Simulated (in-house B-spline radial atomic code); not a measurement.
**Am³⁺: excited configurations**

Aim: the energies of several excited configurations of Am³⁺ above a reference configuration, each from its own self-consistent run.

Method: Dirac-Hartree-Fock, average of configuration, Fermi nucleus, basis-set limit. Code: in-house B-spline radial atomic code version 1.

## 1. The system

```
element       : americium (Z = 95)
charge        : +3
electrons     : 92
configuration : [Rn] 5f6
Hamiltonian   : Dirac-Coulomb
nucleus       : Fermi, rms radius 5.905 fm
```

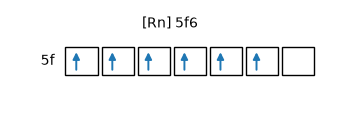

Outer shells as boxes.

The boxes draw the filling by Hund's rule, which heavy ions in jj coupling don't follow; these runs average over all states of the configuration.

Input settings:

```ini
Z = 95
electrons = 92.0
configuration = [Rn] 5f6
hamiltonian = dirac
method = hf
spin_polarised = False
nucleus = fermi
rms_radius = 5.9048
mass_number = 243
atomic_mass = 243.061379889
speed_of_light = 137.035999084
```

From the earlier run of the reference: total energy -30480.401022 hartree. Levels, eight at most:

| orbital | occupation | energy (eV) | <r> (bohr) |
| --- | --- | --- | --- |
| 5p3/2 | 4 | -272.95 | 0.7295 |
| 5d3/2 | 4 | -162.01 | 0.8107 |
| 5d5/2 | 6 | -151.40 | 0.8380 |
| 6s1/2 | 2 | -88.119 | 1.394 |
| 6p1/2 | 2 | -63.999 | 1.529 |
| 6p3/2 | 4 | -51.518 | 1.746 |
| 5f5/2 | 2.57143 | -36.711 | 1.211 |
| 5f7/2 | 3.42857 | -35.493 | 1.242 |

## 2. Configuration [Rn] 5f5 8f1

Settings: those of step 1 with these lines changed.

```diff
@@ -2,3 +2,3 @@
 electrons = 92.0
-configuration = [Rn] 5f6
+configuration = [Rn] 5f5 8f1
 hamiltonian = dirac
```

From the run's result record (rounded, not every field):

```text
status: converged
scf [iteration, energy, orbital gradient]:
  - [1, -30462.670829, 2.01]
  - [2, -30475.7932508, 0.395]
  - [3, -30478.9994281, 0.128]
  - [4, -30479.3302164, 0.0485]
  - [5, -30479.3738587, 0.0151]
  - [6, -30479.3783821, 0.00325]
  - [7, -30479.3786165, 0.000748]
  - [8, -30479.3786348, 9.91e-05]
  - [9, -30479.3786351, 1.21e-05]
  - [10, -30479.3786351, 2.8e-06]
  - [11, -30479.3786351, 1.51e-07]
energy [hartree]: {"total": -30479.3786351, "kinetic": 37916.3775349, "nuclear": -79088.2038009, "coulomb": 11183.6372085, "exact_exchange": -491.189577514}
breit [hartree]: {"gaunt": 47.28151, "retardation": -4.968093, "frequency_dependence": -1.175824}
qed [hartree]: {"self_energy": 39.00284, "uehling": -10.21648, "wichmann_kroll": 0.5640078}
total_with_corrections [hartree]: -30408.8521771
orbitals [hartree, bohr; first row names the columns]:
  - ["name", "occ", "eps", "<r>"]
  - ["1s1/2", 2.0, -4628.5691, 0.013016]
  - ["2s1/2", 2.0, -883.54218, 0.053774]
  - ["2p1/2", 2.0, -852.07424, 0.043395]
  - ["2p3/2", 4.0, -686.73382, 0.054004]
  - ["3s1/2", 2.0, -229.71807, 0.14008]
  - ["3p1/2", 2.0, -215.39391, 0.13146]
  - ["3p3/2", 4.0, -176.60097, 0.15043]
  - ["3d3/2", 4.0, -154.19605, 0.12967]
  - ["3d5/2", 6.0, -146.5266, 0.13522]
  - ["4s1/2", 2.0, -62.489955, 0.30362]
  - ["4p1/2", 2.0, -55.921885, 0.30156]
  - ["4p3/2", 4.0, -45.516962, 0.33743]
  - ["4d3/2", 4.0, -35.072865, 0.33313]
  - ["4d5/2", 6.0, -33.167248, 0.34388]
  - ["5s1/2", 2.0, -15.798695, 0.63022]
  - ["5p1/2", 2.0, -13.094228, 0.65321]
  - ["5p3/2", 4.0, -10.545868, 0.72821]
  - ["4f5/2", 6.0, -19.395108, 0.3307]
  - ["4f7/2", 8.0, -18.891637, 0.33593]
  - ["5d3/2", 4.0, -6.452015, 0.80759]
  - ["5d5/2", 6.0, -6.0602804, 0.83443]
  - ["6s1/2", 2.0, -3.6807562, 1.3726]
  - ["6p1/2", 2.0, -2.7686363, 1.4953]
  - ["6p3/2", 4.0, -2.2812799, 1.6923]
  - ["5f5/2", 2.1429, -1.8240551, 1.16]
  - ["5f7/2", 2.8571, -1.7767674, 1.1842]
  - ["8f5/2", 0.42857, -0.21498332, 12.517]
  - ["8f7/2", 0.57143, -0.21446611, 12.554]
sum_r [bohr^k]: {"-1": 832.7012, "1": 58.16771, "2": 223.8919}
energy_minus_base [hartree]: 1.02238718
energy_minus_base_with_corrections [hartree]: 1.02735092
```

Run time: 1.9 s. Hardware: 1 thread, shared host.

energy_minus_base is the energy less that of the reference run.

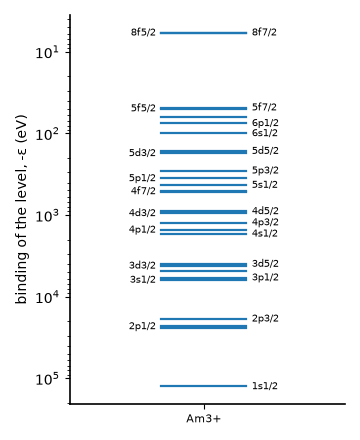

Orbital energies of this run on a logarithmic scale.

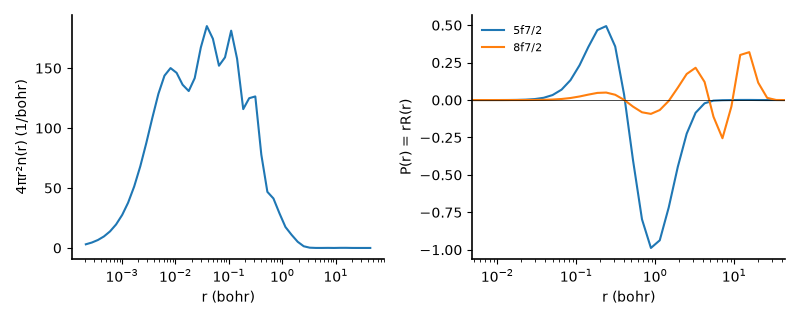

Radial density (left) and the radial functions of 5f7/2, 8f7/2 (right).

On the record's full grid the radial density has clear maxima near r = 0.0081, 0.039, 0.11, 0.31, 7.1, 16 bohr.

X-ray form factor of the spherical density:

| sinθ/λ (1/Å) | f (electrons) |
| --- | --- |
| 0 | 92.000 |
| 0.1 | 87.783 |
| 0.2 | 79.968 |
| 0.3 | 71.186 |
| 0.4 | 63.478 |
| 0.6 | 51.900 |
| 0.8 | 43.434 |
| 1 | 36.948 |
| 1.4 | 27.587 |
| 1.8 | 21.019 |
| 2.5 | 14.862 |
| 4 | 9.376 |
| 6 | 5.387 |

## 3. Run with [Rn] 5f5 8p1

Settings: those of step 2 with these lines changed.

```diff
@@ -2,3 +2,3 @@
 electrons = 92.0
-configuration = [Rn] 5f5 8f1
+configuration = [Rn] 5f5 8p1
 hamiltonian = dirac
```

Result record:

```text
status: converged
scf [iteration, energy, orbital gradient]:
  - [1, -30462.9253494, 2.01]
  - [2, -30475.6609033, 0.4]
  - [3, -30479.2267916, 0.127]
  - [4, -30479.5581902, 0.0464]
  - [5, -30479.5952895, 0.0131]
  - [6, -30479.6006182, 0.00375]
  - [7, -30479.601014, 0.000787]
  - [8, -30479.6010314, 0.000205]
  - [9, -30479.6010323, 7.84e-06]
  - [10, -30479.6010323, 1.04e-06]
  - [11, -30479.6010323, 3.67e-08]
energy [hartree]: {"total": -30479.6010323, "kinetic": 37916.6392957, "nuclear": -79095.1778382, "coulomb": 11190.1350058, "exact_exchange": -491.197495564}
breit [hartree]: {"gaunt": 47.2819, "retardation": -4.968152, "frequency_dependence": -1.175843}
qed [hartree]: {"self_energy": 39.00289, "uehling": -10.21648, "wichmann_kroll": 0.5640082}
total_with_corrections [hartree]: -30409.0742066
orbitals [hartree, bohr; first row names the columns]:
  - ["name", "occ", "eps", "<r>"]
  - ["1s1/2", 2.0, -4628.496, 0.013016]
  - ["2s1/2", 2.0, -883.46991, 0.053774]
  - ["2p1/2", 2.0, -852.00184, 0.043395]
  - ["2p3/2", 4.0, -686.66158, 0.054004]
  - ["3s1/2", 2.0, -229.64649, 0.14008]
  - ["3p1/2", 2.0, -215.32233, 0.13146]
  - ["3p3/2", 4.0, -176.52942, 0.15043]
  - ["3d3/2", 4.0, -154.12437, 0.12967]
  - ["3d5/2", 6.0, -146.45494, 0.13522]
  - ["4s1/2", 2.0, -62.41856, 0.30362]
  - ["4p1/2", 2.0, -55.850518, 0.30156]
  - ["4p3/2", 4.0, -45.445601, 0.33743]
  - ["4d3/2", 4.0, -35.001412, 0.33313]
  - ["4d5/2", 6.0, -33.095797, 0.34388]
  - ["5s1/2", 2.0, -15.727666, 0.63021]
  - ["5p1/2", 2.0, -13.023178, 0.6532]
  - ["5p3/2", 4.0, -10.474783, 0.72821]
  - ["4f5/2", 6.0, -19.323615, 0.3307]
  - ["4f7/2", 8.0, -18.820138, 0.33593]
  - ["5d3/2", 4.0, -6.3807463, 0.80763]
  - ["5d5/2", 6.0, -5.9889854, 0.83447]
  - ["6s1/2", 2.0, -3.611232, 1.3727]
  - ["6p1/2", 2.0, -2.6993737, 1.4956]
  - ["6p3/2", 4.0, -2.212483, 1.6931]
  - ["5f5/2", 2.1429, -1.7529208, 1.1614]
  - ["5f7/2", 2.8571, -1.7056572, 1.1858]
  - ["8p1/2", 0.33333, -0.45611983, 6.4773]
  - ["8p3/2", 0.66667, -0.42757285, 6.9237]
sum_r [bohr^k]: {"-1": 832.7746, "1": 52.4161, "2": 97.5682}
energy_minus_base [hartree]: 0.799990031
energy_minus_base_with_corrections [hartree]: 0.805321327
```

It took 1.7 s on 1 thread, shared host.

## 4. Run with [Xe] 4f13 5d10 5f6 6s2 6p6 8s1

Settings: those of step 3 with these lines changed.

```diff
@@ -2,3 +2,3 @@
 electrons = 92.0
-configuration = [Rn] 5f5 8p1
+configuration = [Xe] 4f13 5d10 5f6 6s2 6p6 8s1
 hamiltonian = dirac
```

Result record:

```text
status: converged
scf [iteration, energy, orbital gradient]:
  - [1, -30440.6659883, 2.01]
  - [2, -30456.331172, 0.546]
  - [3, -30462.4041102, 0.154]
  - [4, -30462.8959103, 0.0537]
  - [5, -30462.9502268, 0.0165]
  - [6, -30462.9573744, 0.0055]
  - [7, -30462.9582502, 0.000681]
  - [8, -30462.958268, 0.000237]
  - [9, -30462.9582696, 1.23e-05]
  - [10, -30462.9582696, 1.71e-06]
  - [11, -30462.9582696, 2.97e-08]
energy [hartree]: {"total": -30462.9582696, "kinetic": 37903.020799, "nuclear": -79007.0635875, "coulomb": 11129.0763655, "exact_exchange": -487.991846677}
breit [hartree]: {"gaunt": 47.2867, "retardation": -4.970085, "frequency_dependence": -1.176642}
qed [hartree]: {"self_energy": 39.01031, "uehling": -10.2179, "wichmann_kroll": 0.564086}
total_with_corrections [hartree]: -30392.4232923
orbitals [hartree, bohr; first row names the columns]:
  - ["name", "occ", "eps", "<r>"]
  - ["1s1/2", 2.0, -4629.4509, 0.013016]
  - ["2s1/2", 2.0, -884.49393, 0.053776]
  - ["2p1/2", 2.0, -853.0096, 0.043397]
  - ["2p3/2", 4.0, -687.68678, 0.054007]
  - ["3s1/2", 2.0, -230.73444, 0.14007]
  - ["3p1/2", 2.0, -216.40511, 0.13145]
  - ["3p3/2", 4.0, -177.60616, 0.1504]
  - ["3d3/2", 4.0, -155.19638, 0.12964]
  - ["3d5/2", 6.0, -147.52795, 0.13518]
  - ["4s1/2", 2.0, -63.263875, 0.30287]
  - ["4p1/2", 2.0, -56.689068, 0.30072]
  - ["4p3/2", 4.0, -46.207541, 0.33622]
  - ["4d3/2", 4.0, -35.749799, 0.33153]
  - ["4d5/2", 6.0, -33.823964, 0.34212]
  - ["5s1/2", 2.0, -16.047954, 0.62499]
  - ["5p1/2", 2.0, -13.323019, 0.647]
  - ["5p3/2", 4.0, -10.708012, 0.72073]
  - ["4f5/2", 5.5714, -20.152006, 0.32744]
  - ["4f7/2", 7.4286, -19.640433, 0.33251]
  - ["5d3/2", 4.0, -6.5754874, 0.79594]
  - ["5d5/2", 6.0, -6.1684487, 0.82219]
  - ["5f5/2", 2.5714, -1.8219566, 1.1212]
  - ["5f7/2", 3.4286, -1.7691787, 1.1447]
  - ["6s1/2", 2.0, -3.6340831, 1.3589]
  - ["6p1/2", 2.0, -2.7099311, 1.4805]
  - ["6p3/2", 4.0, -2.2121758, 1.6781]
  - ["8s1/2", 1.0, -0.53173239, 5.7602]
sum_r [bohr^k]: {"-1": 831.8472, "1": 51.63933, "2": 83.41756}
energy_minus_base [hartree]: 17.4427527
energy_minus_base_with_corrections [hartree]: 17.4562356
```

Run time: 1.8 s. Hardware: 1 thread, shared host.

## 5. Run with [Rn] 5f5 9g1

Settings: those of step 4 with these lines changed.

```diff
@@ -2,3 +2,3 @@
 electrons = 92.0
-configuration = [Xe] 4f13 5d10 5f6 6s2 6p6 8s1
+configuration = [Rn] 5f5 9g1
 hamiltonian = dirac
```

Result record:

```text
status: converged
scf [iteration, energy, orbital gradient]:
  - [1, -30462.4225211, 2.01]
  - [2, -30475.6241016, 0.398]
  - [3, -30478.8981575, 0.127]
  - [4, -30479.2192083, 0.0479]
  - [5, -30479.2578194, 0.0138]
  - [6, -30479.2629252, 0.00377]
  - [7, -30479.2633219, 0.000792]
  - [8, -30479.2633408, 0.000192]
  - [9, -30479.2633419, 9.46e-06]
  - [10, -30479.2633419, 1.35e-06]
  - [11, -30479.2633419, 2.38e-08]
energy [hartree]: {"total": -30479.2633419, "kinetic": 37916.2705956, "nuclear": -79083.0090601, "coulomb": 11178.6610456, "exact_exchange": -491.18592306}
breit [hartree]: {"gaunt": 47.28157, "retardation": -4.968102, "frequency_dependence": -1.175828}
qed [hartree]: {"self_energy": 39.00286, "uehling": -10.21648, "wichmann_kroll": 0.564008}
total_with_corrections [hartree]: -30408.7368159
orbitals [hartree, bohr; first row names the columns]:
  - ["name", "occ", "eps", "<r>"]
  - ["1s1/2", 2.0, -4628.6239, 0.013016]
  - ["2s1/2", 2.0, -883.59713, 0.053774]
  - ["2p1/2", 2.0, -852.12915, 0.043395]
  - ["2p3/2", 4.0, -686.78877, 0.054004]
  - ["3s1/2", 2.0, -229.77319, 0.14008]
  - ["3p1/2", 2.0, -215.44901, 0.13146]
  - ["3p3/2", 4.0, -176.65607, 0.15043]
  - ["3d3/2", 4.0, -154.25113, 0.12967]
  - ["3d5/2", 6.0, -146.58168, 0.13522]
  - ["4s1/2", 2.0, -62.544959, 0.30362]
  - ["4p1/2", 2.0, -55.976884, 0.30156]
  - ["4p3/2", 4.0, -45.571931, 0.33742]
  - ["4d3/2", 4.0, -35.127823, 0.33312]
  - ["4d5/2", 6.0, -33.222199, 0.34388]
  - ["5s1/2", 2.0, -15.853404, 0.63021]
  - ["5p1/2", 2.0, -13.148866, 0.6532]
  - ["5p3/2", 4.0, -10.600384, 0.72819]
  - ["4f5/2", 6.0, -19.450049, 0.33069]
  - ["4f7/2", 8.0, -18.946573, 0.33593]
  - ["5d3/2", 4.0, -6.5063208, 0.80756]
  - ["5d5/2", 6.0, -6.1145397, 0.83439]
  - ["6s1/2", 2.0, -3.7343738, 1.3723]
  - ["6p1/2", 2.0, -2.8219495, 1.4949]
  - ["6p3/2", 4.0, -2.3342185, 1.6915]
  - ["5f5/2", 2.1429, -1.8777023, 1.1602]
  - ["5f7/2", 2.8571, -1.8303727, 1.1844]
  - ["9g7/2", 0.44444, -0.09931674, 27.659]
  - ["9g9/2", 0.55556, -0.099348515, 27.647]
sum_r [bohr^k]: {"-1": 832.6466, "1": 73.27743, "2": 909.8839}
energy_minus_base [hartree]: 1.13768036
energy_minus_base_with_corrections [hartree]: 1.14271208
```

Wall time 4.1 s (1 thread, shared host).

## 6. [Xe] 4f13 5d10 5f6 6s2 6p6 10d1

Settings: those of step 5 with these lines changed.

```diff
@@ -2,3 +2,3 @@
 electrons = 92.0
-configuration = [Rn] 5f5 9g1
+configuration = [Xe] 4f13 5d10 5f6 6s2 6p6 10d1
 hamiltonian = dirac
```

Result record:

```text
status: converged
scf [iteration, energy, orbital gradient]:
  - [1, -30440.083692, 2.01]
  - [2, -30456.268538, 0.523]
  - [3, -30462.0535281, 0.156]
  - [4, -30462.5288108, 0.0581]
  - [5, -30462.5821109, 0.0171]
  - [6, -30462.589267, 0.00563]
  - [7, -30462.5901714, 0.000672]
  - [8, -30462.5901893, 0.000254]
  - [9, -30462.5901913, 1.3e-05]
  - [10, -30462.5901913, 2.04e-06]
  - [11, -30462.5901913, 3.4e-08]
energy [hartree]: {"total": -30462.5901913, "kinetic": 37902.5327847, "nuclear": -78994.5768368, "coulomb": 11117.4356003, "exact_exchange": -487.981739496}
breit [hartree]: {"gaunt": 47.28641, "retardation": -4.97006, "frequency_dependence": -1.176663}
qed [hartree]: {"self_energy": 39.00979, "uehling": -10.21776, "wichmann_kroll": 0.5640786}
total_with_corrections [hartree]: -30392.0558771
orbitals [hartree, bohr; first row names the columns]:
  - ["name", "occ", "eps", "<r>"]
  - ["1s1/2", 2.0, -4629.5805, 0.013016]
  - ["2s1/2", 2.0, -884.62256, 0.053776]
  - ["2p1/2", 2.0, -853.13854, 0.043397]
  - ["2p3/2", 4.0, -687.8156, 0.054007]
  - ["3s1/2", 2.0, -230.86265, 0.14007]
  - ["3p1/2", 2.0, -216.53356, 0.13145]
  - ["3p3/2", 4.0, -177.7346, 0.1504]
  - ["3d3/2", 4.0, -155.32488, 0.12964]
  - ["3d5/2", 6.0, -147.65644, 0.13518]
  - ["4s1/2", 2.0, -63.391826, 0.30287]
  - ["4p1/2", 2.0, -56.81733, 0.30072]
  - ["4p3/2", 4.0, -46.335774, 0.33622]
  - ["4d3/2", 4.0, -35.878086, 0.33153]
  - ["4d5/2", 6.0, -33.952245, 0.34212]
  - ["5s1/2", 2.0, -16.175216, 0.625]
  - ["5p1/2", 2.0, -13.450811, 0.64699]
  - ["5p3/2", 4.0, -10.835671, 0.72069]
  - ["4f5/2", 5.5714, -20.280305, 0.32743]
  - ["4f7/2", 7.4286, -19.768734, 0.33251]
  - ["5d3/2", 4.0, -6.7030722, 0.79588]
  - ["5d5/2", 6.0, -6.2959865, 0.82212]
  - ["5f5/2", 2.5714, -1.9488572, 1.1202]
  - ["5f7/2", 3.4286, -1.8960202, 1.1435]
  - ["6s1/2", 2.0, -3.7586006, 1.3589]
  - ["6p1/2", 2.0, -2.835159, 1.4791]
  - ["6p3/2", 4.0, -2.3362329, 1.6752]
  - ["10d3/2", 0.4, -0.16444731, 17.608]
  - ["10d5/2", 0.6, -0.16283689, 17.79]
sum_r [bohr^k]: {"-1": 831.7157, "1": 63.57427, "2": 397.2716}
energy_minus_base [hartree]: 17.810831
energy_minus_base_with_corrections [hartree]: 17.8236509
```

It took 1.9 s on 1 thread, shared host.

## 7. Run with [Rn] 5f5 5g1

Settings: those of step 6 with these lines changed.

```diff
@@ -2,3 +2,3 @@
 electrons = 92.0
-configuration = [Xe] 4f13 5d10 5f6 6s2 6p6 10d1
+configuration = [Rn] 5f5 5g1
 hamiltonian = dirac
```

Result record:

```text
status: converged
scf [iteration, energy, orbital gradient]:
  - [1, -30462.6871983, 2.01]
  - [2, -30473.8609381, 0.417]
  - [3, -30479.1670358, 0.11]
  - [4, -30479.4493524, 0.0414]
  - [5, -30479.4815855, 0.0108]
  - [6, -30479.4849803, 0.00272]
  - [7, -30479.4851652, 0.000802]
  - [8, -30479.4851851, 0.000175]
  - [9, -30479.4851859, 6.52e-06]
  - [10, -30479.4851859, 9.32e-07]
energy [hartree]: {"total": -30479.4851859, "kinetic": 37916.4927163, "nuclear": -79093.6059148, "coulomb": 11188.8139184, "exact_exchange": -491.18590593}
breit [hartree]: {"gaunt": 47.28157, "retardation": -4.968102, "frequency_dependence": -1.175827}
qed [hartree]: {"self_energy": 39.00286, "uehling": -10.21648, "wichmann_kroll": 0.564008}
total_with_corrections [hartree]: -30408.958661
orbitals [hartree, bohr; first row names the columns]:
  - ["name", "occ", "eps", "<r>"]
  - ["1s1/2", 2.0, -4628.5123, 0.013016]
  - ["2s1/2", 2.0, -883.48558, 0.053774]
  - ["2p1/2", 2.0, -852.0176, 0.043395]
  - ["2p3/2", 4.0, -686.67722, 0.054004]
  - ["3s1/2", 2.0, -229.66164, 0.14008]
  - ["3p1/2", 2.0, -215.33746, 0.13146]
  - ["3p3/2", 4.0, -176.54452, 0.15043]
  - ["3d3/2", 4.0, -154.13958, 0.12967]
  - ["3d5/2", 6.0, -146.47013, 0.13522]
  - ["4s1/2", 2.0, -62.433401, 0.30362]
  - ["4p1/2", 2.0, -55.865326, 0.30156]
  - ["4p3/2", 4.0, -45.460371, 0.33742]
  - ["4d3/2", 4.0, -35.016264, 0.33312]
  - ["4d5/2", 6.0, -33.11064, 0.34388]
  - ["5s1/2", 2.0, -15.741828, 0.63021]
  - ["5p1/2", 2.0, -13.03729, 0.6532]
  - ["5p3/2", 4.0, -10.4888, 0.72819]
  - ["4f5/2", 6.0, -19.338491, 0.33069]
  - ["4f7/2", 8.0, -18.835014, 0.33593]
  - ["5d3/2", 4.0, -6.3947318, 0.80756]
  - ["5d5/2", 6.0, -6.002947, 0.83439]
  - ["6s1/2", 2.0, -3.6227278, 1.3723]
  - ["6p1/2", 2.0, -2.7103189, 1.4949]
  - ["6p3/2", 4.0, -2.2226077, 1.6916]
  - ["5f5/2", 2.1429, -1.7660932, 1.1602]
  - ["5f7/2", 2.8571, -1.7187638, 1.1844]
  - ["5g7/2", 0.44444, -0.32113608, 6.809]
  - ["5g9/2", 0.55556, -0.32121429, 6.8047]
sum_r [bohr^k]: {"-1": 832.7581, "1": 52.43259, "2": 97.22178}
energy_minus_base [hartree]: 0.915836399
energy_minus_base_with_corrections [hartree]: 0.920867015
```

Run time: 1.9 s. Hardware: 1 thread, shared host.

## 8. Energies above the reference

| net move | configuration | energy above the reference (eV) | with Breit, QED, recoil (eV) | largest <r> (bohr) |
| --- | --- | --- | --- | --- |
| 5f → 8p | [Rn] 5f5 8p1 | 21.769 | 21.914 | 6.92 |
| 5f → 5g | [Rn] 5f5 5g1 | 24.921 | 25.058 | 6.81 |
| 5f → 8f | [Rn] 5f5 8f1 | 27.821 | 27.956 | 12.6 |
| 5f → 9g | [Rn] 5f5 9g1 | 30.958 | 31.095 | 27.7 |
| 4f → 8s | [Xe] 4f13 5d10 5f6 6s2 6p6 8s1 | 474.64 | 475.01 | 5.76 |
| 4f → 10d | [Xe] 4f13 5d10 5f6 6s2 6p6 10d1 | 484.66 | 485.01 | 17.8 |

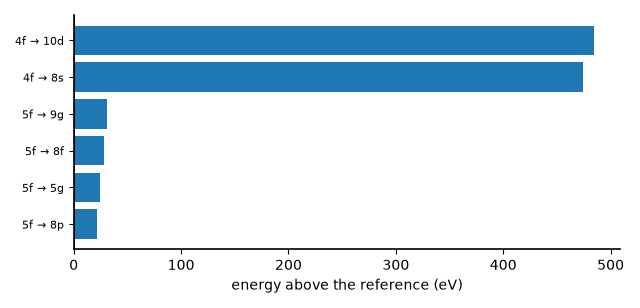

The configurations in order of energy, labelled by the net move of electrons.

Quantum defects of the promoted electron, δ = n − ζ/√(−2ε) with ζ = 4 and ε its orbital energy in hartree:

| promotion | δ |
| --- | --- |
| 5f → 8p | 3.722 |
| 5f → 8f | 1.896 |
| 5f → 9g | 0.026 |
| 4f → 8s | 4.121 |
| 4f → 10d | 3.005 |

What this shows: At the bottom stands 5f → 8p (21.769 eV), at the top 4f → 10d (484.66 eV). Koopmans' estimate of the ionisation threshold is 35.493 eV; 2 configurations exceed it by over 2 % and could autoionise. Of those tabulated, the defect is largest for 8s (4.12) and least for 9g (0.03): low angular momentum penetrates the core, high angular momentum stays outside it. Two partly filled shells share a symmetry and can mix in the average, which may lower the energy, for: 5f → 8f; 4f → 8s; 4f → 10d. These are averages over configurations, without correlation, not spectroscopic levels.
